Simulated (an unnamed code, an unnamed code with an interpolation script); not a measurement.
# YPO4 (I4_1/amd): quasiparticle bands by Wannier interpolation

Wanted: quasiparticle gap and band widths of YPO4 (I4_1/amd) over the whole zone.

Calculated with the unnamed code; LDA, Wannier functions and G0W0, plane waves, PAW.

The database entry behind the starting cell differs from later determinations by our own check (impure mineral, about 0.2 % long), so it need not match the best structure at ambient conditions.

### 1. The starting structure

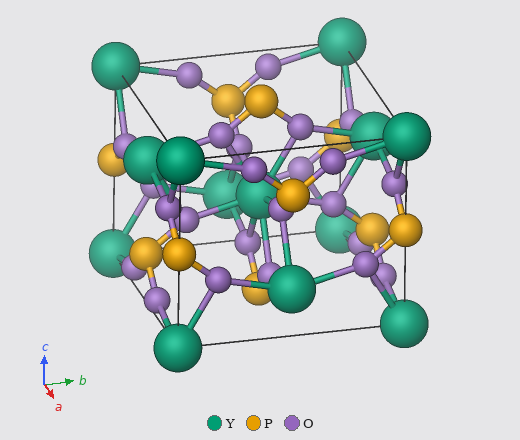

The starting structure, seen slightly off an axis (yttrium teal, phosphorus orange, oxygen purple). This picture shows the conventional cell, with its axes. Some periodic images of atoms are drawn too.

The cell and positions come from the Crystallography Open Database and are kept as given unless a step says otherwise.

### 2. LDA bands

Levels along a band path, at the cheap level, show where the edges lie and whether the meshes to come will hold them.

This step: DFT, LDA, plane waves, PAW; PAW set soft_1.

input.yaml

```yaml
crystal:
  lattice:
    - [-3.44735, 3.44735, 3.0138]
    - [3.44735, -3.44735, 3.0138]
    - [3.44735, 3.44735, -3.0138]
  atoms:
    - { symbol: "Y", position: [0.75, 0.25, 0.5] }
    - { symbol: "Y", position: [0.0, 0.0, 0.0] }
    - { symbol: P, position: [0.5, 0.5, 0.0] }
    - { symbol: P, position: [0.25, 0.75, 0.5] }
    - { symbol: O, position: [0.1661, 0.3408, 0.8253] }
    - { symbol: O, position: [0.0908, 0.7655, 0.6747] }
    - { symbol: O, position: [0.5155, 0.3408, 0.1747] }
    - { symbol: O, position: [0.0908, 0.4161, 0.3253] }
    - { symbol: O, position: [0.5839, 0.9092, 0.6747] }
    - { symbol: O, position: [0.6592, 0.8339, 0.1747] }
    - { symbol: O, position: [0.2345, 0.9092, 0.3253] }
    - { symbol: O, position: [0.6592, 0.4845, 0.8253] }
kpoints:
  mp_grid: { grid: [4, 4, 4] }
  band_path:
    path:
      - [[0.0, 0.0, 0.0], [0.0, 0.0, 0.5], [-0.5, 0.5, 0.5], [0.0, 0.0, 0.0], [0.44107247, 0.44107247, -0.44107247]]
      - [[-0.44107247, 0.55892753, 0.44107247], [-0.5, 0.5, 0.5]]
      - [[0.0, 0.0, 0.5], [0.25, 0.25, 0.25], [0.0, 0.5, 0.0], [0.0, 0.0, 0.0]]
    npoints: 10
hamiltonian:
  xc: lda
  pseudopotentials: { kind: paw, paw: { folder: soft_1 }, xc_functional: pbe }
scf:
  occupations: { method: fermi_dirac, width: 0.02 }
  n_extra_bands: 76
output:
  eigenvalues: true
  forces: true
  stress: true
  fatbands: true
  write_density: true
  write_potential: true
  elf: true
  volumetric_format: npy
```

On the command line:

```
dft run input.yaml --threads 2 --pin off --max-ram 92160MiB --backend cuda --events-out ev --progress --plain --runs-dir out --devices 1 --max-vram 13GiB
```

Numbers of over 12 decimals in the logs are rounded to 6 here.

What it wrote:

```text
scf.n_extra_bands = 76 over 40 filled bands (N_el = 80.0): the run solves 116 bands
GPUs: using 1 of 1 available (devices: 1).
Engine: dft, x86_64-unknown-linux-gnu
Pseudopotentials: kind: paw
Pseudopotential: Y, paw, valence charge 11, recommended cutoff 420 eV (normal), soft_1/Y.paw
Pseudopotential: P, paw, valence charge 5, recommended cutoff 420 eV (normal), soft_1/P.paw
Pseudopotential: O, paw, valence charge 6, recommended cutoff 420 eV (normal), soft_1/O.paw
Functional definition: SPW92
  exchange = slater_x
  correlation = pw_c
device memory: the entry about to start is reckoned to put 4.1 GiB on a device that reports 63.0 GiB free (of which the cap on the GPU budget leaves the run 13.0 GiB)
GPU FFT provider: cuFFT
GPU libraries: cuBLAS 13.8.2, cuFFT 12.4.0, cuSOLVER 12.3.4
Crystal: 12 atoms, lattice volume = 143.267 Å³
Basis set: ecut = 420 eV, 2783 PW (Γ)
Bands: 116, of which v1, the nominal top of the filled ones, is band 40 counted from 1 (39 counted from 0)
Symmetry: 16 space group operations
Space group: I41/amd (ITA 141), of the structure as read, at distance tolerance 5.2e-5 Å
k-points: 13 of 64
Non-local potential: Y, projectors of the file, l = 0: 3, l = 1: 2, l = 2: 2, l = 3: 1
Non-local potential: P, projectors of the file, l = 0: 2, l = 1: 2, l = 2: 1
Non-local potential: O, projectors of the file, l = 0: 2, l = 1: 2, l = 2: 1
PAW form: soft (Blöchl's): semilocal exchange-correlation on the pseudo side does not see the compensation charge
PAW frozen core: Y, regenerated for the run's functional, and the local potential with it (the file was generated under x = pbe(κ = 0.804, μ = 0.219515), c = pbe(β = 0.066725))
PAW frozen core: P, regenerated for the run's functional, and the local potential with it (the file was generated under x = pbe(κ = 0.804, μ = 0.219515), c = pbe(β = 0.066725))
PAW frozen core: O, regenerated for the run's functional, and the local potential with it (the file was generated under x = pbe(κ = 0.804, μ = 0.219515), c = pbe(β = 0.066725))
PAW one-centre angular grid: Y, 590 points (default); XC on 64 Gauss nodes
PAW one-centre angular grid: P, 110 points (default); XC on 64 Gauss nodes
PAW one-centre angular grid: O, 110 points (default); XC on 64 Gauss nodes
Initial density: superposition of atomic densities (chi_scale 0.1, normalization cell, long waves kept (reshape's long-wave potential 0.02 eV rms))
Initial wavefunctions: pseudopotential atomic-orbital guess
GPU buffer pool allocated for 64000 grid points (all kernels)
GPU transforms: local potential and band sums: pruned to the plane-wave sphere, on 40×40×40
Functional: x = slater, c = lda
SCF iter   1: F=—  HF=-13407.369459 eV  |F-HF|=—  |Δ(HF+E_count)|=         —  Δρ=8.38e-2  dr2=1.42e1  ethr=3.10e-3  ⟨swp⟩=6.1  Hψ=7824  notcnv=0  defer=497
preconditioner: auto → Resta (q_TF=auto, 2.476 Å⁻¹)  ε∞=1.9  [insulator: Δε(μ)=5.139 eV  Ē_g=29.057 eV  σ=0.020 eV  W_gap=1.00  n_scr=42 (ndim 8)  ℏωp=27.0 eV  f_vac=0.000  D(μ)=0.00/eV (n_scr^D=0)  ε∞_Penn≈1.9]
SCF iter   2: F=—  HF=-13403.511445 eV  |F-HF|=—  |Δ(HF+E_count)|=    3.86e0  Δρ=3.70e-2  dr2=2.42e0  ethr=3.10e-3  ⟨swp⟩=3.0  Hψ=2357  notcnv=0  defer=893
SCF iter   3: F=—  HF=-13402.791167 eV  |F-HF|=—  |Δ(HF+E_count)|=   7.20e-1  Δρ=6.33e-3  dr2=4.48e-2  ethr=3.03e-3  ⟨swp⟩=3.2  Hψ=1191  notcnv=0  defer=893
SCF iter   4: F=—  HF=-13402.785827 eV  |F-HF|=—  |Δ(HF+E_count)|=   5.34e-3  Δρ=9.34e-4  dr2=1.19e-3  ethr=5.60e-5  ⟨swp⟩=2.9  Hψ=1451  notcnv=0  defer=893
SCF iter   5: F=—  HF=-13402.785713 eV  |F-HF|=—  |Δ(HF+E_count)|=   1.14e-4  Δρ=1.83e-4  dr2=4.46e-5  ethr=1.48e-6  ⟨swp⟩=2.8  Hψ=1481  notcnv=0  defer=893
SCF iter   6: F=—  HF=-13402.785615 eV  |F-HF|=—  |Δ(HF+E_count)|=   9.83e-5  Δρ=2.12e-5  dr2=5.72e-7  ethr=5.57e-8  ⟨swp⟩=2.3  Hψ=1500  notcnv=0  defer=893
SCF iter   7: F=-13402.785615 eV  HF=-13402.785615 eV  |F-HF|=1.54e-8  |Δ(HF+E_count)|=   6.74e-8  Δρ=4.07e-6  dr2=2.62e-8  ethr=1.25e-10  ⟨swp⟩=19.4  Hψ=14775  notcnv=0
SCF 1 converged in 7 iterations: F = -13402.785615 eV  dr2 = 2.62e-8
[...]
device memory: the entry about to start is reckoned to put 3.2 GiB on a device that reports 63.3 GiB free (of which the cap on the GPU budget leaves the run 13.0 GiB)
NSCF: frozen V_eff on 83 k-points
SCF converged after 7 iterations
Free energy (F): -13402.785615 eV
Harris-Foulkes:  -13402.785615 eV  (|F-HF|=1.54e-8)
Internal energy: -13402.785615 eV  (E = F + TS)
E sigma→0 (E₀):  -13402.785615 eV
Fermi energy:    9.313203 eV
--- Per-component energies (eV) ---
  E_band       = -318.721975
  E_kinetic    = 2148.465625
  E_local      = -4214.068057  (includes V_loc(G=0)·N_el)
  E_nonlocal   = 555.381505
  E_hartree    = 1459.459810
  E_xc         = -1070.952689
  E_vxc        = -1268.959831  (∫ρ·V_xc dr)
  E_paw        = -7704.846198  (= ΣΔE_a)
  E_vpaw       = -458.473361  (= ΣTr[D̂ρ^β])
  E_aug_tail   = 0.006581  (compensation charges beyond the density's cutoff)
  E_ewald      = -4577.901437
  E_core_change = 1.669245  (= ΣΔE_core)
  E_smearing   = -0.000000  (= −TS)
  E_closure    = -0.000000  (closes the sum)
  Σ components = -13402.785615   (vs F -13402.785615, Δ=0.00e0)
--- Forces (eV/Å), atoms counted from 1 ---
  atom   1  Y      0.00000000     0.00000000     0.00000000
  atom   2  Y      0.00000000     0.00000000     0.00000000
  atom   3  P      0.00000000     0.00000000     0.00000000
  atom   4  P      0.00000000     0.00000000     0.00000000
  atom   5  O      0.00000000    -0.15075166    -0.24647316
  atom   6  O      0.15075166     0.00000000    -0.24647316
  atom   7  O      0.00000000     0.15075166    -0.24647316
  atom   8  O     -0.15075166    -0.00000000    -0.24647316
  atom   9  O     -0.00000000     0.15075166     0.24647316
  atom  10  O      0.15075166     0.00000000     0.24647316
  atom  11  O     -0.00000000    -0.15075166     0.24647316
  atom  12  O     -0.15075166    -0.00000000     0.24647316
  max |Σ_I F_I| component: 1.67e-16 eV/Å
--- Stress (GPa, compression-positive) ---
       -4.383828       0.000000      -0.000000
        0.000000      -4.383828       0.000000
        0.000000      -0.000000      -5.370859
  P = ⅓ Tr σ = -4.7128 GPa (-47.128 kbar)
--- Band table (eV; the first three rows and the last of 13) ---
  k-point 0: bands = [... 36 lower, 5.8856, 5.8856, 5.8966, 6.4043, 12.4128, 12.4662, 13.3190, 13.5618, ... 72 higher]
  k-point 1: bands = [... 36 lower, 5.8139, 5.8392, 5.8935, 6.2191, 12.2491, 12.8155, 13.0550, 13.4187, ... 72 higher]
  k-point 2: bands = [... 36 lower, 5.6505, 5.6505, 5.9375, 5.9375, 12.3121, 12.3121, 13.3872, 13.3872, ... 72 higher]
  k-point 12: bands = [... 36 lower, 5.3503, 5.3503, 5.7079, 5.7079, 13.0593, 13.0593, 13.6120, 13.6120, ... 72 higher]
```

It took 12 s on 1 × NVIDIA H100 80GB HBM3 (shared by 6 runs) with 2 threads of AMD EPYC 7R13 (Zen 3), shared host; peak memory 1 GiB; 14 s of CPU time.

This step gave:

| Property | Result |
| --- | --- |
| pressure | -4.713 GPa |
| filled bands | 40 |
| gap | 5.801 eV |
| valence top at | Γ |
| conduction bottom at | k = (0.000, 0.000, 0.350) |
| least direct gap | 6.008 eV |

The gap is indirect, with the least direct gap 0.21 eV higher. The pressure of -5 GPa says that this functional would shrink the cell; it is kept.

The electronic bands at the labelled points (eV, zero at the top of the highest nominally filled band):

```tsv
point	band 37	band 38	band 39	band 40	band 41	band 42	band 43	band 44
Γ	-0.52	-0.52	-0.51	0.00	6.01	6.06	6.91	7.16
X	-0.75	-0.75	-0.47	-0.47	5.91	5.91	6.98	6.98
M	-1.05	-1.05	-0.70	-0.70	6.66	6.66	7.21	7.21
Γ	-0.52	-0.52	-0.51	0.00	6.01	6.06	6.91	7.16
Z	-1.17	-0.83	-0.57	-0.57	6.64	6.67	7.06	7.07
jump to Z0	-1.17	-0.83	-0.57	-0.57	6.64	6.67	7.06	7.07
M	-1.05	-1.05	-0.70	-0.70	6.66	6.66	7.21	7.21
jump to X	-0.75	-0.75	-0.47	-0.47	5.91	5.91	6.98	6.98
P	-0.96	-0.96	-0.46	-0.46	6.00	6.00	7.09	7.09
N	-0.84	-0.80	-0.20	-0.15	6.21	6.38	6.90	7.02
Γ	-0.52	-0.52	-0.51	0.00	6.01	6.06	6.91	7.16
```

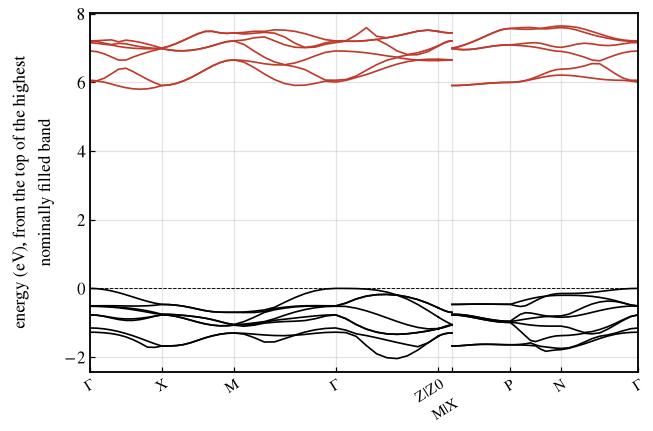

Electronic bands along the path; lines of filled and empty bands in two colours.

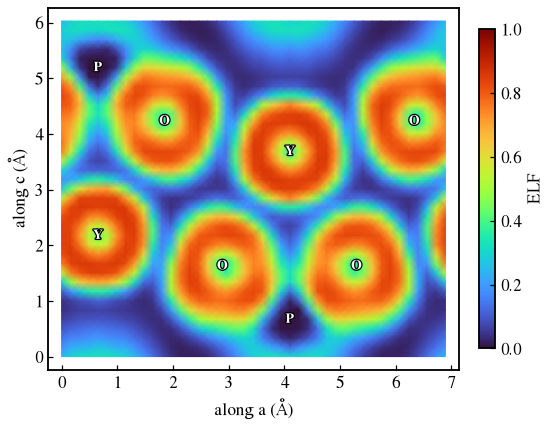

ELF in the ac plane of the conventional cell at fractional y = 0.000, with atoms of Y and P and O within 0.2 Å of it. It is the smooth field of the valence electrons, not physical close to the nuclei. The map starts off the cell's origin, so that atoms lie inside it.

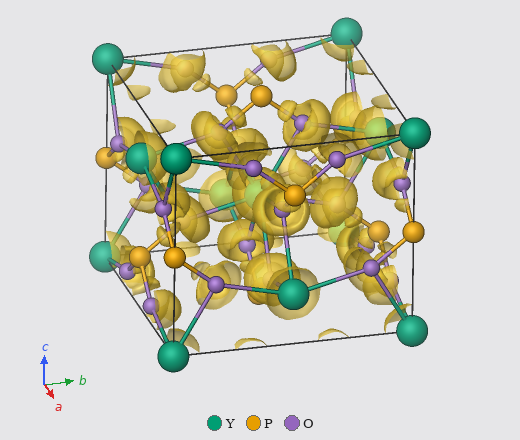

Surface of ELF = 0.79.

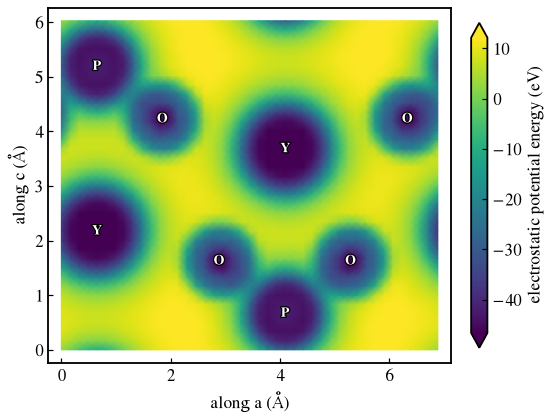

Electrostatic potential energy in the ac plane of the conventional cell at fractional y = 0.000, with atoms of Y and P and O within 0.2 Å of it. With pseudopotentials it is smooth inside the atoms' cores, unlike the true potential. The map starts off the cell's origin, so that atoms lie inside it.

### 3. Wannier functions (O:2p Y:4d) on 8×8×8

Localised functions give a small Hamiltonian that interpolates between mesh points at no cost.

This step: maximally localised Wannier functions, LDA, plane waves, PAW; PAW set soft_1.

input.yaml, the sections that differ from step 2:

```yaml
kpoints:
  mp_grid: { grid: [4, 4, 4] }
scf:
  occupations: { method: fixed }
  n_extra_bands: 76
output:
  wannier:
    kmesh: [8, 8, 8]
    projections: [{ species: O, l: p, shell: 2 }, { species: "Y", l: d, shell: 4 }]
    minimise: true
    write_hr: true
    seedname: w
    conv_tol: 1.0e-06
    max_iter: 20000
    stability_check: false
    disentanglement:
      window: [2.35, 19.6]
      frozen_window: [2.35, 12.71]
      conv_tol: 1.0e-08
# crystal, hamiltonian: as in step 2
```

What it wrote:

```text
[...]
GPUs: using 1 of 1 available (devices: 1).
[...]
GPU FFT provider: cuFFT
GPU libraries: cuBLAS 13.8.2, cuFFT 12.4.0, cuSOLVER 12.3.4
Crystal: 12 atoms, lattice volume = 143.267 Å³
Basis set: ecut = 420 eV, 2783 PW (Γ)
Bands: 116, of which v1, the nominal top of the filled ones, is band 40 counted from 1 (39 counted from 0)
Symmetry: 16 space group operations
[...]
k-points: 13 of 64
[...]
GPU buffer pool allocated for 64000 grid points (all kernels)
[...]
SCF iter   1: F=—  HF=-13407.369648 eV  |F-HF|=—  |Δ(HF+E_count)|=         —  Δρ=8.38e-2  dr2=1.42e1  ethr=3.10e-3  ⟨swp⟩=4.4  Hψ=5483  notcnv=0  defer=934
[...]
SCF iter   8: F=-13402.785615 eV  HF=-13402.785615 eV  |F-HF|=1.54e-9  |Δ(HF+E_count)|=   1.22e-8  Δρ=2.09e-6  dr2=4.36e-9  ethr=1.25e-10  ⟨swp⟩=13.8  Hψ=12751  notcnv=0
SCF 1 converged in 8 iterations: F = -13402.785615 eV  dr2 = 4.36e-9
[...]
NSCF: frozen V_eff on 13 k-points
the band table was solved once the SCF had ended and its energy, with any forces and stress, was formed, with the checks that follow a solve (5646 applications of the Hamiltonian). They found nothing against the state; the energy, forces and stress were not computed again (output.eigenvalues in the input reference)
[...]
the Wannier pass solved 63 of the 512 points of its mesh, and has the states at the others by symmetry: states obtained by the crystal's operations at points that were solved too leave a residual of 4.23e-13 eV (read by the count's bands and the next), within 6.67e-6 eV
SCF converged after 8 iterations
Free energy (F): -13402.785615 eV
[...]
Internal energy: -13402.785615 eV  (E = F + TS)
E sigma→0 (E₀):  -13402.785615 eV
Fermi energy:    6.404288 eV
[...]
--- Band table (eV; the first three rows and the last of 13) ---
  k-point 0: bands = [... 36 lower, 5.8856, 5.8856, 5.8966, 6.4043, 12.4128, 12.4662, 13.3190, 13.5618, ... 72 higher]
  k-point 1: bands = [... 36 lower, 5.8139, 5.8392, 5.8934, 6.2191, 12.2490, 12.8155, 13.0550, 13.4186, ... 72 higher]
  k-point 2: bands = [... 36 lower, 5.6504, 5.6504, 5.9375, 5.9375, 12.3120, 12.3120, 13.3872, 13.3872, ... 72 higher]
  k-point 12: bands = [... 36 lower, 5.3503, 5.3503, 5.7079, 5.7079, 13.0593, 13.0593, 13.6120, 13.6120, ... 72 higher]
Wannier search: line search 1 of at most 20000: gauge-dependent spread (as the search counts it) 16.4799427 Å², largest recent change 5.8e0 Å² against conv_tol 1.0e-6 Å², 0 stops escaped
[...]
```

Elapsed: 62 s, on 1 × NVIDIA H100 80GB HBM3 (shared by 6 runs) with 2 threads; peak memory 2.4 GiB; 74 s of CPU time.

This step gave:

- gauge-invariant spread: 60.32 Å²
- diagonal spread: 0.01733 Å²
- off-diagonal spread: 7.067 Å²
- total spread: 67.41 Å²
- least projectability: 0.01388
- localisation steps: 284
- disentanglement steps: 320
- r.m.s. interpolation error: 9.69e-4 eV
- r.m.s. error near the gap: 0.001219 eV

Near the gap the model misses directly solved bands by 1.2 meV r.m.s. and by 26 meV at most in the window tested. This tests the starting bands, not the corrections carried with them.

Wannier functions, by row:

```tsv
function	x (Å)	y (Å)	z (Å)	spread (Å²)	nearest atom	distance (Å)
1	3.447	2.399	-0.882	1.626	O5	0.174
2	3.447	2.366	-0.857	1.255	O5	0.16
3	3.447	3.064	-0.292	3.037	P3	0.482
4	4.496	0	0.625	1.626	O6	0.174
5	3.831	0	1.215	3.037	P4	0.482
6	4.529	0	0.65	1.255	O6	0.16
7	0	1.048	2.132	1.626	O7	0.174
8	0	1.082	2.157	1.255	O7	0.16
9	0	0.383	2.722	3.037	P3	0.482
10	2.399	0	0.625	1.626	O8	0.174
11	3.064	0	1.215	3.037	P4	0.482
12	2.366	0	0.65	1.255	O8	0.16
13	3.447	1.048	2.389	1.626	O9	0.174
14	3.447	1.082	2.364	1.255	O9	0.16
15	3.447	0.383	1.799	3.037	P4	0.482
16	1.048	0	3.896	1.626	O10	0.174
17	0.383	0	3.306	3.037	P3	0.482
18	1.082	0	3.871	1.255	O10	0.16
19	3.447	-1.048	2.389	1.626	O11	0.174
20	3.447	-1.082	2.364	1.255	O11	0.16
21	3.447	-0.383	1.799	3.037	P4	0.482
22	2.399	3.447	0.882	1.626	O12	0.174
23	3.064	3.447	0.292	3.037	P3	0.482
24	2.366	3.447	0.857	1.255	O12	0.16
25	0	3.447	1.507	1.992	Y1	0
26	0	3.447	1.429	1.883	Y1	0.078
27	0	3.447	1.585	1.883	Y1	0.078
28	0	3.447	1.507	2.278	Y1	0
29	0	3.447	1.507	1.995	Y1	0
30	0	0	0	1.992	Y2	0
31	0	0	0.078	1.883	Y2	0.078
32	0	0	-0.078	1.883	Y2	0.078
33	0	0	0	2.278	Y2	0
34	0	0	0	1.995	Y2	0
```

Frozen up to 6.30 eV; above it the model need not follow the bands. The electronic bands at the labelled points (eV, zero at the valence-band top):

```tsv
point	band 37	band 38	band 39	band 40	band 41	band 42	band 43	band 44
Γ	-0.52	-0.52	-0.51	0.00	6.01	6.06	6.91	7.21
X	-0.75	-0.75	-0.47	-0.47	5.91	5.91	6.98	6.98
M	-1.05	-1.05	-0.70	-0.70	6.66	6.66	7.21	7.21
Γ	-0.52	-0.52	-0.51	0.00	6.01	6.06	6.91	7.21
Z	-1.17	-0.83	-0.57	-0.57	6.64	6.67	7.05	7.08
jump to Z0	-1.17	-0.83	-0.57	-0.57	6.64	6.67	7.05	7.08
M	-1.05	-1.05	-0.70	-0.70	6.66	6.66	7.21	7.21
jump to X	-0.75	-0.75	-0.47	-0.47	5.91	5.91	6.98	6.98
P	-0.96	-0.96	-0.46	-0.46	6.00	6.00	7.13	7.13
N	-0.84	-0.80	-0.20	-0.15	6.21	6.40	6.93	7.08
Γ	-0.52	-0.52	-0.51	0.00	6.01	6.06	6.91	7.21
```

The same for Kohn-Sham, solved directly:

(Unchanged from step 2.)

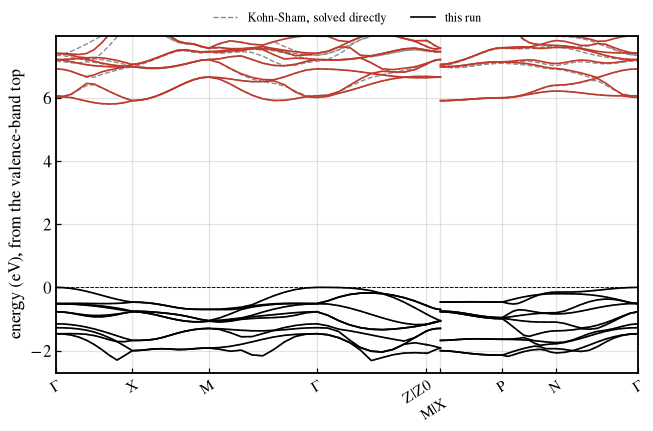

Electronic bands along the path; lines of filled and empty bands in two colours; dashed: Kohn-Sham, solved directly.

(Part 1 of 2 ends here.)

[Paths, hosts, dates, memory and timing lines, banners, echoed tables and standing remarks are left out of the program output.]

[Logs are printed without paths, hosts, clocks, repeated set-up lines and the standing remarks that a program may print on its own settings, such as how far it seeks lower states.]

[Runs of the session that timed out or met a known fault of the program may be left out.]

[Hosts, paths, dates, database ids (printed as entryN), source tags and the programs' standing remarks are cut or masked in the printed files.]
